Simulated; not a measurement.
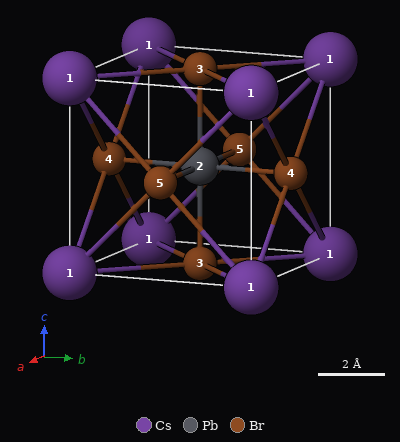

Figure 1. The input geometry (ball-and-stick view of the cell of the calculation, seen slightly off an axis; atoms are numbered from 1 in the order of the input). Near neighbours in the crystal (not all of them lie inside the picture): Cs has 12 Br at 4.25 Å; Pb has 6 Br at 3.00 Å; Br has 4 Cs at 4.25 Å and 2 Pb at 3.00 Å.

# Single-point calculation of CsPbBr3

CsPbBr3 (5 atoms in the cell), computed with DFT PBE, scalar-relativistic, plane waves, PAW, no spin polarisation.

The structure derives from a Materials Project entry. It belongs to a series of runs on one base structure; here: band edges sought over the zone. Figures and captions count atoms from 1; the log counts them from 0 in places.

## Input file
```yaml
crystal:
  lattice:
    - [6.0089104452, 0.0, 0.0]
    - [0.0, 6.0089104452, 0.0]
    - [0.0, 0.0, 6.0089104452]
  atoms:
    - { symbol: Cs, position: [0.0, 0.0, 0.0] }
    - { symbol: Pb, position: [0.5, 0.5, 0.5] }
    - { symbol: Br, position: [0.5, 0.5, 0.0] }
    - { symbol: Br, position: [0.5, 0.0, 0.5] }
    - { symbol: Br, position: [0.0, 0.5, 0.5] }
basis:
  ecutwfc: 420
  xc_grid: 2
kpoints:
  mp_grid: { grid: [4, 4, 4] }
  band_path: { path: [VBM, CBM], npoints: 2 }
hamiltonian:
  xc: pbe
scf:
  occupations: { method: gaussian, width: 0.02 }
output:
  forces: true
  stress: true
  eigenvalues: true
```

Machine: 8 threads of Arm Neoverse V2, 112 GiB of memory available, shared host.

Run as:
```bash
dft run input.yaml --threads 8 --pin off --max-ram 16384MiB --backend cpu --events-out ev --progress --plain --runs-dir out
```

## Log
```
Engine: dft, aarch64-unknown-linux-gnu
Pseudopotentials: kind: paw
Pseudopotential: Cs, paw, valence charge 9, recommended cutoff 420 eV (normal), Cs.paw
Pseudopotential: Pb, paw, valence charge 14, recommended cutoff 420 eV (normal), Pb.paw
Pseudopotential: Br, paw, valence charge 7, recommended cutoff 420 eV (normal), Br.paw
Functional definition: PBE
  parameter kappa = 0.804
  parameter beta = 0.06672455060314922
  exchange = pbe_x(kappa = kappa, mu = beta*pi^2/3)
  correlation = pbe_c(beta = beta)
Crystal: 5 atoms, lattice volume = 216.964 Å³
Basis set: ecut = 420 eV, 4169 PW (Γ), exchange–correlation on 90×90×90 points (8 copies of the dense FFT grid, shifted against one another)
Bands: 27, of which v1, the nominal top of the filled ones, is band 22 counted from 1 (21 counted from 0)
Symmetry: 48 space group operations
Space group: Pm-3m (ITA 221), of the structure as read, at distance tolerance 6.0e-5 Å
k-points: 10 of 64
Non-local potential: Cs, projectors of the file, l = 0: 3, l = 1: 2, l = 2: 2, l = 3: 2
Non-local potential: Pb, projectors of the file, l = 0: 2, l = 1: 2, l = 2: 2, l = 3: 2
Non-local potential: Br, projectors of the file, l = 0: 2, l = 1: 2, l = 2: 2
PAW form: soft (Blöchl's): semilocal exchange-correlation on the pseudo side does not see the compensation charge
PAW one-centre angular grid: Cs, 194 points (default); XC on 64 Gauss nodes
PAW one-centre angular grid: Pb, 590 points (default); XC on 64 Gauss nodes
PAW one-centre angular grid: Br, 110 points (default); XC on 64 Gauss nodes
Initial density: superposition of atomic densities (neutral atoms: chi_scale 0, normalization atom), corrected by the library's trained network
Initial wavefunctions: pseudopotential atomic-orbital guess
Functional: x = pbe(κ = 0.804, μ = 0.2195149727645171), c = pbe(β = 0.06672455060314922)
SCF iter   1: F=—  HF=-25933.252656 eV  |F-HF|=—  |Δ(HF+E_count)|=         —  Δρ=5.33e-4  dr2=8.60e-4  ethr=1.77e-3  ⟨swp⟩=8.6  Hψ=1457  notcnv=0
preconditioner: auto → Resta (q_TF=auto, 2.091 Å⁻¹)  ε∞=2.7  [insulator: Δε(μ)=1.799 eV  Ē_g=12.610 eV  σ=0.020 eV  W_gap=1.00  n_scr=26 (ndim 8)  ℏωp=16.3 eV  f_vac=0.069  D(μ)=0.00/eV (n_scr^D=0)  ε∞_Penn≈2.7]
SCF iter   2: F=—  HF=-25933.252146 eV  |F-HF|=—  |Δ(HF+E_count)|=   5.10e-4  Δρ=2.40e-4  dr2=1.63e-4  ethr=1.96e-6  ⟨swp⟩=3.1  Hψ=783  notcnv=0  defer=10
SCF iter   3: F=—  HF=-25933.252240 eV  |F-HF|=—  |Δ(HF+E_count)|=   9.39e-5  Δρ=8.85e-5  dr2=1.58e-5  ethr=3.70e-7  ⟨swp⟩=2.0  Hψ=468  notcnv=0  defer=10
SCF iter   4: F=—  HF=-25933.252241 eV  |F-HF|=—  |Δ(HF+E_count)|=   8.26e-7  Δρ=3.27e-5  dr2=2.80e-6  ethr=3.59e-8  ⟨swp⟩=2.0  Hψ=389  notcnv=0  defer=10
iter 5 did not close the SCF: its close was put off for the readings that it lacked (scf_convergence_deferred on its scf_iter line)
SCF iter   5: F=-25933.252250 eV  HF=-25933.252249 eV  |F-HF|=2.39e-7  |Δ(HF+E_count)|=   8.24e-6  Δρ=5.27e-6  dr2=9.82e-8  ethr=6.37e-9  ⟨swp⟩=2.0  Hψ=465  notcnv=0  defer=10
SCF iter   6: F=-25933.252250 eV  HF=-25933.252250 eV  |F-HF|=6.85e-9  |Δ(HF+E_count)|=   2.75e-7  Δρ=8.69e-7  dr2=1.95e-9  ethr=2.23e-10  ⟨swp⟩=8.4  Hψ=1387  notcnv=0
SCF 1 converged in 6 iterations: F = -25933.252250 eV  dr2 = 1.95e-9
  greatest PAW one-centre occupation: 0.982 electrons in one spin orbital (limit 2), on the Pb atom at site 1 (counted from 0), in its partial waves of l = 2
```

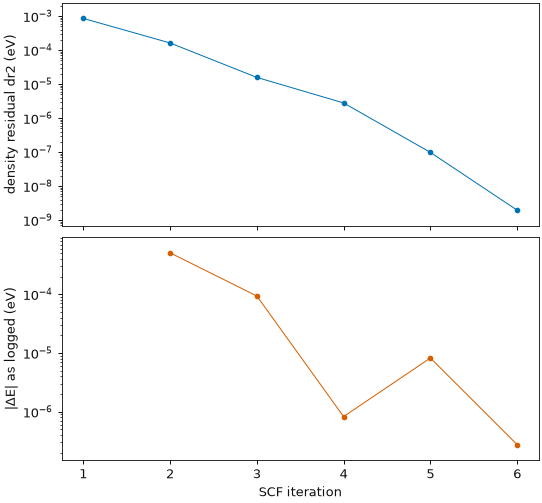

Figure 2. Convergence of the self-consistent field: density residual dr2 and size of the energy change against the SCF iteration. The residual falls at every step.

```
NSCF: frozen V_eff on 20 k-points
NSCF: frozen V_eff on 20 k-points
NSCF: frozen V_eff on 20 k-points
NSCF: frozen V_eff on 1 k-points
NSCF: frozen V_eff on 3 k-points
NSCF: frozen V_eff on 3 k-points
NSCF: frozen V_eff on 3 k-points
NSCF: frozen V_eff on 3 k-points
NSCF: frozen V_eff on 3 k-points
NSCF: frozen V_eff on 3 k-points
SCF converged after 6 iterations
Free energy (F): -25933.252250 eV
Harris-Foulkes:  -25933.252250 eV  (|F-HF|=6.85e-9)
Internal energy: -25933.252250 eV  (E = F + TS)
E sigma→0 (E₀):  -25933.252250 eV
Fermi energy:    3.778265 eV
--- Per-component energies (eV) ---
  E_band       = -265.311933
  E_kinetic    = 827.395113
  E_local      = -2737.403829  (includes V_loc(G=0)·N_el)
  E_nonlocal   = 590.752105
  E_hartree    = 1004.192549
  E_xc         = -1188.746472
  E_vxc        = -569.346475  (∫ρ·V_xc dr)
  E_paw        = -22209.236080  (= ΣΔE_a)
  E_vpaw       = -385.093745  (= ΣTr[D̂ρ^β])
  E_aug_tail   = 0.000043  (compensation charges beyond the density's cutoff)
  E_ewald      = -2220.205679
  E_smearing   = -0.000000  (= −TS)
  E_closure    = -0.000000  (closes the sum)
  Σ components = -25933.252250   (vs F -25933.252250, Δ=0.00e0)
--- Forces (eV/Å), atoms counted from 1 ---
  atom   1  Cs    -0.00000000     0.00000000    -0.00000000
  atom   2  Pb     0.00000000    -0.00000000    -0.00000000
  atom   3  Br     0.00000000    -0.00000000     0.00000000
  atom   4  Br     0.00000000    -0.00000000     0.00000000
  atom   5  Br     0.00000000     0.00000000     0.00000000
  max |Σ_I F_I| component: 2.31e-28 eV/Å
--- Stress (GPa, compression-positive) ---
        0.014649       0.000000       0.000000
        0.000000       0.014649       0.000000
        0.000000       0.000000       0.014649
  P = ⅓ Tr σ = 0.0146 GPa (0.146 kbar)
--- Band table (eV; the first three rows and the last of 10) ---
  k-point 0: bands = ["-18.3118", "-13.7606", "-13.7606", "-13.6558", "-13.6558", "-13.6558", "-11.3633", "-10.8024", "-10.8024", "-5.0948", "-5.0948", "-5.0948", "-3.9285", "-0.8495", "-0.8495", "-0.8495", "1.1751", "1.1751", "1.1751", "1.2628", "1.2628", "1.2628", "6.1933", "7.4004", "7.4004", "8.1305", "8.1305"]
  k-point 1: bands = ["-18.3114", "-13.7606", "-13.7400", "-13.6561", "-13.6561", "-13.6558", "-11.3065", "-10.8958", "-10.8018", "-5.0921", "-5.0907", "-5.0907", "-4.2777", "-0.8065", "-0.8065", "-0.0202", "1.1143", "1.1143", "1.1205", "1.2156", "1.2156", "1.2616", "6.6794", "7.2042", "7.7435", "7.7992", "8.2196"]
  k-point 2: bands = ["-18.3111", "-13.7605", "-13.7190", "-13.6564", "-13.6564", "-13.6558", "-11.1942", "-11.0453", "-10.8011", "-5.0896", "-5.0866", "-5.0866", "-4.5378", "-0.7604", "-0.7604", "0.5853", "1.0399", "1.0399", "1.0682", "1.1805", "1.1805", "1.6815", "5.5789", "7.5740", "8.1813", "8.1813", "8.1929"]
  k-point 9: bands = ["-18.3100", "-13.6956", "-13.6956", "-13.6571", "-13.6571", "-13.6571", "-11.0428", "-11.0428", "-11.0428", "-5.5684", "-5.1197", "-5.1197", "-5.1197", "0.5230", "0.5230", "0.5230", "1.0031", "1.0031", "1.6018", "1.6018", "1.6018", "2.8857", "4.6711", "4.6711", "4.6711", "7.6870", "8.3708"]
```

## Results in brief

| quantity | value |
| --- | --- |
| outcome | converged |
| space group (tolerance 0.01 Å) | Pm-3m (221) |
| electrons treated | 44 |
| free energy | −25933.2522 eV |
| Fermi energy | 3.778 eV |
| gap on the k-point mesh | 1.79 eV |
| gap on the band path | 1.79 eV |
| pressure | 0.01 GPa |
| largest force (length of the vector) | under 0.001 eV/Å |
| wall time | 2.5 s (CPU time 15 s) |
| peak memory | 0.69 GiB |

## Remarks

Spin–orbit coupling is left out, which matters for Pb.
